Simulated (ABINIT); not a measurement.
## BaMg2Sb2 (P-3m1): a self-consistent loop beyond G0W0, cycle by cycle

Aim: iterate the self-energy on BaMg2Sb2 (P-3m1) and follow the gap from cycle to cycle.

Calculated with ABINIT 10.8.3; LDA and many-body steps on it, plane waves.

## (1) The starting structure

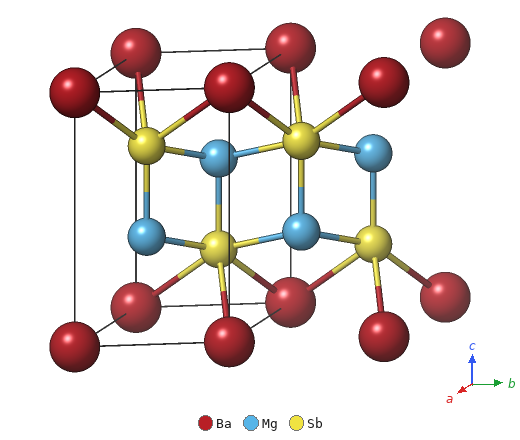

The cell as given, slightly off an axis (barium red, magnesium blue, antimony yellow). 1×2×1 cells are drawn. Bonds to atoms that aren't drawn are left out. Some periodic images of atoms are drawn too.

The cell and positions come from the Crystallography Open Database and are kept as given unless a step says otherwise. Spin-orbit coupling is left out unless a step names it.

## (2) Empty states on the mesh, 3×3×1 mesh, 157 bands

This step: ABINIT 10.8.3; DFT, LDA, plane waves, norm-conserving pseudopotentials.

The sums over transitions need many empty states on a uniform mesh; this step solves for them.

File run.abi:

```
acell 3*1.0 Angstrom
rprim 
  4.770000000028 -0.000000000006 0.000000000000
  -2.385000000008 4.130941176079 0.000000000000
  0.000000000000 0.000000000000 8.100000000000
ntypat 3
znucl 56 12 51
natom 5
typat 1 2 2 3 3
xred 
  0.000000000000 0.000000000000 0.000000000000
  0.333333333333 0.666666666667 0.624700000000
  0.666666666667 0.333333333333 0.375300000000
  0.333333333333 0.666666666667 0.268000000000
  0.666666666667 0.333333333333 0.732000000000
pp_dirpath "pseudos"
pseudos "Ba.upf, Mg.upf, Sb.upf"
ecut 40
ngkpt 3 3 1
nshiftk 1
shiftk 0 0 0
kptopt 1
chksymbreak 0
iscf -2
irdden 1
istwfk *1
nband 157
nbdbuf 14
tolwfr 1e-09
nstep 60
prtvol 0
indata_prefix "in"
outdata_prefix "out"
tmpdata_prefix "tmp"
```

On the command line:

```console
$ OMP_NUM_THREADS=1 mpirun -n 3 abinit run.abi > log
```

Numbers of over 12 decimals in the logs are rounded to 6 here.

Output:

```text
.Version 10.8.3 of ABINIT. v10.8.2 released Aug 2026.

 Symmetries : space group P-3 m 1 (#164); Bravais hP (primitive hexag.)
[... echo of the input left out ...]
== DATASET  1 ==================================================================
-   mpi_nproc: 3, omp_nthreads: 1 (-1 if OMP is not activated)

--- !DatasetInfo
iteration_state: {dtset: 1, }
dimensions: {natom: 5, nkpt: 3, mband: 157, nsppol: 1, nspinor: 1, nspden: 1, mpw: 13038, }
cutoff_energies: {ecut:  40.0, pawecutdg:  -1.0, }
[...]
1.44296    1.44900    1.48382    1.50433    1.51371    1.51465    1.51465    1.52005
   1.52005    1.53570    1.53570    1.56039    1.56039    1.56209    1.56500    1.60311
   1.60311    1.62060    1.64876    1.64894    1.67194
 prteigrs : prtvol=0 or 1, do not print more k-points.

== END DATASET(S) ==============================================================
================================================================================

 -outvars: echo values of variables after computation  --------
            nband         157
             nkpt           3
          spgroup         164
 [... the other variables as echoed above ...]

 Calculation completed.
```

Run time: 2.5 min. Hardware: 3 MPI ranks of Intel Xeon Platinum 8259CL at 2.50GHz (Skylake/Cascade Lake), shared host; peak memory 0.46 GiB; 7.5 min of CPU time.

This step gave:

| Quantity | Value |
| --- | --- |
| gap | 1.039 eV |
| k of the valence top | 0, 0, 0 |
| k of the conduction bottom | 0.3333, 0, 0 |
| least direct gap | 1.421 eV |
| k points computed | 3 |
| lowest point of the top converged band, above the valence top | 36.26 eV |

On this mesh the gap is 1.039 eV.

The density comes from a self-consistent run that is not shown.

## (3) Screening, 3×3×1 mesh, 143 bands, screening to 106.1 eV

The RPA dielectric matrix is built and inverted for each q.

This step: RPA screening on LDA, plane waves, norm-conserving pseudopotentials.

run.abi, as its differences from that of step 2:

```diff
@@ -23,10 +23,11 @@
 chksymbreak 0
-iscf -2
-irdden 1
 istwfk *1
-nband 157
-nbdbuf 14
-tolwfr 1e-09
-nstep 60
-prtvol 0
+occopt 1
+irdwfk 1
+optdriver 3
+nband 143
+ecuteps 3.9
+inclvkb 2
+awtr 1
+symchi 1
 indata_prefix "in"
```

On the command line:

```console
$ OMP_NUM_THREADS=1 mpirun -n 4 abinit run.abi > log
```

Output:

```text
.Version 10.8.3 of ABINIT. v10.8.2 released Aug 2026.

 Symmetries : space group P-3 m 1 (#164); Bravais hP (primitive hexag.)
[... echo of the input left out ...]
== DATASET  1 ==================================================================
-   mpi_nproc: 4, omp_nthreads: 1 (-1 if OMP is not activated)

--- !DatasetInfo
iteration_state: {dtset: 1, }
dimensions: {natom: 5, nkpt: 3, mband: 143, nsppol: 1, nspinor: 1, nspden: 1, mpw: 13038, }
cutoff_energies: {ecut:  40.0, pawecutdg:  -1.0, }
electrons: {nelect:   7.60000000E+01, charge:   0.00000000E+00, occopt:   1.00000000E+00, tsmear:   1.00000000E-02, }

 SCREENING: Calculation of the susceptibility and dielectric matrices

 Based on a program developped by R.W. Godby, V. Olevano, G. Onida, and L. Reining.
 Incorporated in ABINIT by V. Olevano, G.-M. Rignanese, and M. Torrent.
.Using double precision arithmetic ; gwpc =  8

[... cell and pseudopotentials left out ...]
--------------------------------------------------------------------------------

 ==== K-mesh for the wavefunctions ====
 Number of points in the irreducible wedge :     3
[... list of points left out ...]
 Together with 12 symmetry operations and time-reversal symmetry
 yields     9 points in the full Brillouin Zone.

 ==== Q-mesh for the screening function ====
 Number of points in the irreducible wedge :     3
[... list of points left out ...]
 Together with 12 symmetry operations and time-reversal symmetry
 yields     9 points in the full Brillouin Zone.

 setmesh: FFT mesh size selected  =    30x   30x   60
          total number of points  =        54000

 vcoul_init : cutoff-mode = AUXILIARY_FUNCTION
 q-points for optical limit:   1
     1)      0.000010    0.000020    0.000030

- screening: taking advantage of time-reversal symmetry
- Maximum band index for partially occupied states nbvw = 38
- Remaining bands to be divided among processors   nbcw = 105
- Number of bands treated by each node ~26

 Number of electrons calculated from density =   76.0000; Expected =   76.0000
 average of density, n =  0.070561
 r_s =    1.5012
 omega_plasma =   25.6235 [eV]

 calculating chi0 at frequencies [eV] :
  1    0.000000E+00    0.000000E+00
  2    0.000000E+00    2.562347E+01

--------------------------------------------------------------------------------
  q-point number  1        q = ( 0.000000, 0.000000, 0.000000) [r.l.u.]
--------------------------------------------------------------------------------
[... chi0 elements left out ...]
 For q-point:  0.000010 0.000020 0.000030
  dielectric constant =  18.6056
  dielectric constant without local fields =  21.0173

  Average fulfillment of the sum rule on Im[epsilon] for q-point    1 :     41.03  [%]
[... wings left out ...]
  q-point number  2        q = ( 0.333333, 0.000000, 0.000000) [r.l.u.]
--------------------------------------------------------------------------------
[... chi0 elements left out ...]
  Average fulfillment of the sum rule on Im[epsilon] for q-point    2 :     43.78  [%]

 [... 1 further q-points ...]
```

It took 99 s on 4 MPI ranks; peak memory 1.4 GiB; 6.6 min of CPU time.

Numbers from this step:

| Property | Result |
| --- | --- |
| ε∞ with local fields, on this mesh, along the program's q direction | 18.61 |
| the same without local fields | 21.02 |
| plasma frequency | 25.62 eV |
| plane waves in the screening matrix | 379 |

Local fields lower ε∞ by 11 %. On a Γ-centred mesh this coarse the value itself is usually too large, while a short band sum pulls it down.

## (4) G0W0

The self-energy is evaluated for the states that the input lists, and the levels follow from it, in one-shot runs by the linearised quasiparticle equation.

This step: G0W0 on LDA, plane waves, norm-conserving pseudopotentials.

run.abi, as its differences from that of step 3:

```diff
@@ -26,8 +26,17 @@
 irdwfk 1
-optdriver 3
+optdriver 4
 nband 143
+gwcalctyp 0
+ecutsigx 40
+symsigma 1
+nkptgw 2
+kptgw 
+  0.0000000000 0.0000000000 0.0000000000
+  0.3333333333 0.0000000000 0.0000000000
+bdgw 
+  37 40
+  37 40
 ecuteps 3.9
-inclvkb 2
-awtr 1
-symchi 1
+irdscr 1
+ppmodel 1
 indata_prefix "in"
```

Output:

```text
.Version 10.8.3 of ABINIT. v10.8.2 released Aug 2026.

 Symmetries : space group P-3 m 1 (#164); Bravais hP (primitive hexag.)
[... echo of the input left out ...]
== DATASET  1 ==================================================================
-   mpi_nproc: 4, omp_nthreads: 1 (-1 if OMP is not activated)

--- !DatasetInfo
iteration_state: {dtset: 1, }
dimensions: {natom: 5, nkpt: 3, mband: 143, nsppol: 1, nspinor: 1, nspden: 1, mpw: 13038, }
cutoff_energies: {ecut:  40.0, pawecutdg:  -1.0, }
electrons: {nelect:   7.60000000E+01, charge:   0.00000000E+00, occopt:   1.00000000E+00, tsmear:   1.00000000E-02, }

 SIGMA: Calculation of the GW corrections

 Based on a program developped by R.W. Godby, V. Olevano, G. Onida, and L. Reining.
 Incorporated in ABINIT by V. Olevano, G.-M. Rignanese, and M. Torrent.
.Using double precision arithmetic ; gwpc =  8

[... cell and pseudopotentials left out ...]
--------------------------------------------------------------------------------

 ==== K-mesh for the wavefunctions ====
 Number of points in the irreducible wedge :     3
[... list of points left out ...]
 Together with 12 symmetry operations and time-reversal symmetry
 yields     9 points in the full Brillouin Zone.

 ==== Q-mesh for screening function ====
 Number of points in the irreducible wedge :     3
[... list of points left out ...]
 Together with 12 symmetry operations and time-reversal symmetry
 yields     9 points in the full Brillouin Zone.

 vcoul_init : cutoff-mode = AUXILIARY_FUNCTION
 q-points for optical limit:   1
     1)      0.000010    0.000020    0.000030
 setmesh: FFT mesh size selected  =    45x   45x   90
          total number of points  =       182250

 Number of electrons calculated from density =   76.0000; Expected =   76.0000
 average of density, n =  0.070561
 r_s =    1.5012
 omega_plasma =   25.6235 [eV]

 === KS Band Gaps ===
  >>>> For spin  1
   Minimum direct gap =   1.4211 [eV], located at k-point      :   0.0000  0.0000  0.0000
   Fundamental gap    =   1.0391 [eV], Top of valence bands at :   0.0000  0.0000  0.0000
                                       Bottom of conduction at :   0.3333  0.0000  0.0000
 SIGMA fundamental parameters:
 PLASMON POLE MODEL  1
 number of plane-waves for SigmaX                12973
 number of plane-waves for SigmaC and W            379
 number of plane-waves for wavefunctions         12973
 number of bands                                   143
 number of independent spin polarizations            1
 number of spinorial components                      1
 number of k-points in IBZ                           3
 number of q-points in IBZ                           3
 number of symmetry operations                      12
 number of k-points in BZ                            9
 number of q-points in BZ                            9
 number of frequencies for dSigma/dE                 9
 frequency step for dSigma/dE [eV]                0.25
 number of omega for Sigma on real axis              0
 max omega for Sigma on real axis  [eV]           0.00
 zcut for avoiding poles [eV]                     0.10

 EPSILON^-1 parameters (SCR file):
 dimension of the eps^-1 matrix on file            379
 dimension of the eps^-1 matrix used               379
 number of plane-waves for wavefunctions         12973
 number of bands                                   143
 number of q-points in IBZ                           3
 number of frequencies                               2
 number of real frequencies                          1
 number of imag frequencies                          1

 matrix elements of self-energy operator (all in [eV])

 Perturbative Calculation

--- !SelfEnergy_ee
iteration_state: {dtset: 1, }
kpoint     : [   0.000,    0.000,    0.000, ]
spin       : 1
KS_gap     :    1.421
QP_gap     :    2.034
Delta_QP_KS:    0.613
data: !SigmaeeData |
     Band     E0 <VxcDFT>   SigX SigC(E0)      Z dSigC/dE  Sig(E)    E-E0       E
       37   4.954 -11.883 -13.181   1.403   0.783  -0.278 -11.801   0.081   5.035
       38   4.954 -11.883 -13.181   1.403   0.783  -0.278 -11.801   0.081   5.035
       39   6.375 -10.029  -5.517  -3.635   0.792  -0.263  -9.335   0.694   7.069
       40   6.419  -9.957  -5.921  -3.315   0.789  -0.268  -9.388   0.569   6.988

--- !SelfEnergy_ee
iteration_state: {dtset: 1, }
kpoint     : [   0.333,    0.000,    0.000, ]
spin       : 1
KS_gap     :    1.883
QP_gap     :    2.267
Delta_QP_KS:    0.384
data: !SigmaeeData |
     Band     E0 <VxcDFT>   SigX SigC(E0)      Z dSigC/dE  Sig(E)    E-E0       E
       37   3.944 -11.038 -12.564   1.515   0.777  -0.287 -11.046  -0.008   3.936
       38   4.111 -11.238 -12.686   1.462   0.779  -0.284 -11.227   0.011   4.122
       39   5.993  -8.679  -4.751  -3.429   0.793  -0.261  -8.284   0.395   6.389
       40   7.510  -9.483  -4.982  -3.778   0.788  -0.268  -8.913   0.570   8.080

== END DATASET(S) ==============================================================
================================================================================

 -outvars: echo values of variables after computation  --------
           etotal      0.0000000000E+00
            nband         143
             nkpt           3
          spgroup         164
 [... the other variables as echoed above ...]

 Calculation completed.
```

It took 32 s on 4 MPI ranks; peak memory 1.1 GiB; 2.1 min of CPU time.

This step gave:

```yaml
g0w0_gap_on_the_points_computed: 1.354 eV
starting_gap_on_the_mesh: 1.039 eV
k_of_the_valence_top: 0, 0, 0
k_of_the_conduction_bottom: 0.3333, 0, 0
z_at_the_valence_top: 0.783
z_at_the_conduction_bottom: 0.793
least_direct_g0w0_gap_on_the_computed_points: 1.953 eV
```

The gap on the mesh goes from 1.04 eV to 1.35 eV, a correction of +0.32 eV.

## (5) evGW0, cycle 1

This step: evGW0 on LDA, plane waves, norm-conserving pseudopotentials.

run.abi, as its differences from that of step 4:

```diff
@@ -28,6 +28,6 @@
 nband 143
-gwcalctyp 0
+gwcalctyp 10
 ecutsigx 40
 symsigma 1
-nkptgw 2
+nkptgw 3
 kptgw 
@@ -35,5 +35,7 @@
   0.3333333333 0.0000000000 0.0000000000
+  0.3333333333 0.3333333333 0.0000000000
 bdgw 
-  37 40
-  37 40
+  31 43
+  31 43
+  31 43
 ecuteps 3.9
```

Output:

```text
.Version 10.8.3 of ABINIT. v10.8.2 released Aug 2026.

 Symmetries : space group P-3 m 1 (#164); Bravais hP (primitive hexag.)
[... echo of the input left out ...]
== DATASET  1 ==================================================================
-   mpi_nproc: 4, omp_nthreads: 1 (-1 if OMP is not activated)

--- !DatasetInfo
iteration_state: {dtset: 1, }
dimensions: {natom: 5, nkpt: 3, mband: 143, nsppol: 1, nspinor: 1, nspden: 1, mpw: 13038, }
cutoff_energies: {ecut:  40.0, pawecutdg:  -1.0, }
electrons: {nelect:   7.60000000E+01, charge:   0.00000000E+00, occopt:   1.00000000E+00, tsmear:   1.00000000E-02, }

 SIGMA: Calculation of the GW corrections

 Based on a program developped by R.W. Godby, V. Olevano, G. Onida, and L. Reining.
 Incorporated in ABINIT by V. Olevano, G.-M. Rignanese, and M. Torrent.
.Using double precision arithmetic ; gwpc =  8

[... cell and pseudopotentials left out ...]
--------------------------------------------------------------------------------

 ==== K-mesh for the wavefunctions ====
 Number of points in the irreducible wedge :     3
[... list of points left out ...]
 Together with 12 symmetry operations and time-reversal symmetry
 yields     9 points in the full Brillouin Zone.

 ==== Q-mesh for screening function ====
 Number of points in the irreducible wedge :     3
[... list of points left out ...]
 Together with 12 symmetry operations and time-reversal symmetry
 yields     9 points in the full Brillouin Zone.

 vcoul_init : cutoff-mode = AUXILIARY_FUNCTION
 q-points for optical limit:   1
     1)      0.000010    0.000020    0.000030
 setmesh: FFT mesh size selected  =    45x   45x   90
          total number of points  =       182250

 Number of electrons calculated from density =   76.0000; Expected =   76.0000
[...]
--- !SelfEnergy_ee
iteration_state: {dtset: 1, }
kpoint     : [   0.333,    0.000,    0.000, ]
spin       : 1
KS_gap     :    1.883
QP_gap     :    2.267
Delta_QP_KS:    0.384
data: !SigmaeeData |
     Band     E_DFT   <VxcDFT>   E(N-1)  <Hhartree>   SigX  SigC[E(N-1)]    Z     dSigC/dE  Sig[E(N)]  DeltaE  E(N)_pert E(N)_diago
[...]
--- !SelfEnergy_ee
iteration_state: {dtset: 1, }
kpoint     : [   0.333,    0.333,    0.000, ]
spin       : 1
KS_gap     :    3.901
QP_gap     :    4.330
Delta_QP_KS:    0.430
data: !SigmaeeData |
     Band     E_DFT   <VxcDFT>   E(N-1)  <Hhartree>   SigX  SigC[E(N-1)]    Z     dSigC/dE  Sig[E(N)]  DeltaE  E(N)_pert E(N)_diago
[...]
42     8.200   -10.552     8.200    18.752    -5.950    -3.714     0.786    -0.273    -9.854     0.698     8.898     9.088
       43     8.200   -10.552     8.200    18.752    -5.950    -3.714     0.786    -0.273    -9.854     0.698     8.898     9.088

 New Fermi energy :        2.122246E-01 Ha ,    5.774926E+00 eV

 === QP Band Gaps ===
  >>>> For spin  1
   Minimum direct gap =   2.0819 [eV], located at k-point      :   0.0000  0.0000  0.0000
   Fundamental gap    =   1.4337 [eV], Top of valence bands at :   0.0000  0.0000  0.0000
                                       Bottom of conduction at :   0.3333  0.0000  0.0000

 writing QP data on file : out_QPS

 Convergence of QP corrections
 >>>>> For spin  1 <<<<<
.  kptgw no:  1; Maximum DeltaE = ( -11.149  -0.000) for band index:  9
.  kptgw no:  2; Maximum DeltaE = ( -11.038  -0.000) for band index: 11
.  kptgw no:  3; Maximum DeltaE = (   0.694  -0.000) for band index: 13

== END DATASET(S) ==============================================================
================================================================================

 -outvars: echo values of variables after computation  --------
           etotal      0.0000000000E+00
            nband         143
             nkpt           3
          spgroup         164
 [... the other variables as echoed above ...]

 Calculation completed.
```

Run time: 1.8 min. Hardware: 4 MPI ranks; peak memory 1.7 GiB.

Numbers from this step:

| Item | Value |
| --- | --- |
| quasiparticle gap on the points computed | 1.434 eV |
| gap of the density functional on the mesh | 1.039 eV |
| k of the valence top | 0, 0, 0 |
| k of the conduction bottom | 0.3333, 0, 0 |
| Z at the valence top | 0.783 |
| Z at the conduction bottom | 0.793 |
| least direct quasiparticle gap on the computed points | 2.082 eV |

Against G0W0 in ABINIT (3×3×1 mesh, 143 bands, screening to 106.1 eV, Godby-Needs plasmon pole), the gap moves by +0.080 eV. This first cycle still uses the starting levels; it takes the full correction, at all points of the mesh, and its linearised value is 1.354 eV.

## (6) evGW0, cycle 2

The corrected levels of the last cycle go back in.

run.abi, as its differences from that of step 5:

```diff
@@ -43,2 +43,3 @@
 ppmodel 1
+irdqps 1
 indata_prefix "in"
```

Output:

```text
.Version 10.8.3 of ABINIT. v10.8.2 released Aug 2026.

 Symmetries : space group P-3 m 1 (#164); Bravais hP (primitive hexag.)
[... echo of the input left out ...]
== DATASET  1 ==================================================================
-   mpi_nproc: 4, omp_nthreads: 1 (-1 if OMP is not activated)

--- !DatasetInfo
iteration_state: {dtset: 1, }
dimensions: {natom: 5, nkpt: 3, mband: 143, nsppol: 1, nspinor: 1, nspden: 1, mpw: 13038, }
cutoff_energies: {ecut:  40.0, pawecutdg:  -1.0, }
[...]
Convergence of QP corrections
 >>>>> For spin  1 <<<<<
.  kptgw no:  1; Maximum DeltaE = (   0.000   0.000) for band index:  1
.  kptgw no:  2; Maximum DeltaE = (   0.000   0.000) for band index:  1
.  kptgw no:  3; Maximum DeltaE = (  -0.078   0.000) for band index: 13

== END DATASET(S) ==============================================================
================================================================================

 -outvars: echo values of variables after computation  --------
           etotal      0.0000000000E+00
            nband         143
             nkpt           3
          spgroup         164
 [... the other variables as echoed above ...]

 Calculation completed.
```

Wall time 2 min (4 MPI ranks); peak memory 1.7 GiB.

Numbers from this step:

```yaml
quasiparticle_gap_on_the_points_computed: 1.397 eV
gap_of_the_density_functional_on_the_mesh: 1.039 eV
k_of_the_valence_top: 0, 0, 0
k_of_the_conduction_bottom: 0.3333, 0, 0
least_direct_quasiparticle_gap_on_the_computed_points: 1.996 eV
```

Against the cycle before, the gap moves by −0.037 eV.

(Part 1 of 2 ends here.)

[Paths, hosts, dates, memory and timing lines, banners, echoed tables and standing remarks are left out of the program output.]

[Logs are printed without paths, hosts, clocks, repeated set-up lines and the standing remarks that a program may print on its own settings, such as how far it seeks lower states.]

[Runs of the session that timed out or met a known fault of the program may be left out.]

[Hosts, paths, dates, database ids (printed as entryN), source tags and the programs' standing remarks are cut or masked in the printed files.]

[G0W0 gaps are taken among the corrected bands and points alone; a level outside them can change the order at an edge.]

[Where the unnamed code stands beside ABINIT at settings called matched, ABINIT's density can come from a denser mesh and the files from another edition; pairs whose starting gaps differed by over 0.03 eV were left out, so agreement reads better than it is.]
